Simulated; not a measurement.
# How long are the bonds of Mg₀.₉₅₃Cd₀.₀₄₇O?

A rock-salt alloy, Mg₀.₉₅₃Cd₀.₀₄₇O, in a cell of 128 atoms. A PBE calculation by the program (a plane-wave cutoff of 420 eV and 3 × 3 × 1 k-points). The mixed sites were filled with the most evenly mixed of several hundred random fillings, and cell and atoms were relaxed.

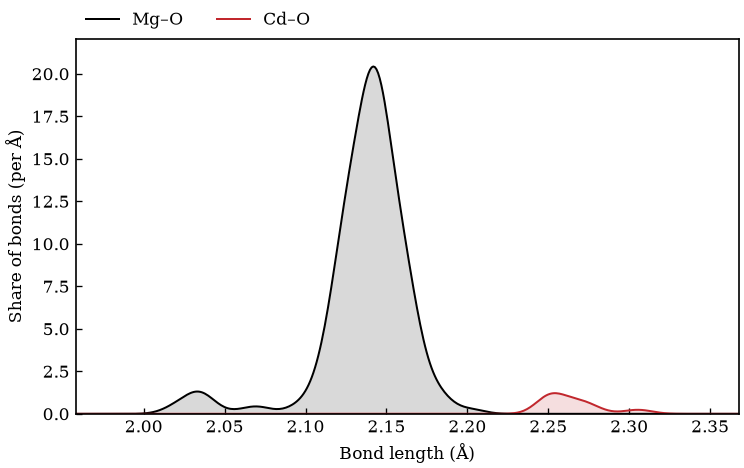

Mg–O bonds average 2.137 Å and Cd–O bonds 2.265 Å. That is a difference of 0.13 Å between atoms that share one kind of site, so the atoms round them have to move. The mean over all bonds is 2.143 Å. The curves are smoothed by 0.008 Å.

Cost of the run (cell relaxation, PBE, Mg61Cd3O64, 128 atoms, k-mesh 3×3×1, cutoff 420 eV): 10 s of wall time on 1 × NVIDIA GB200 with 32 threads of Arm Neoverse V2, shared host.
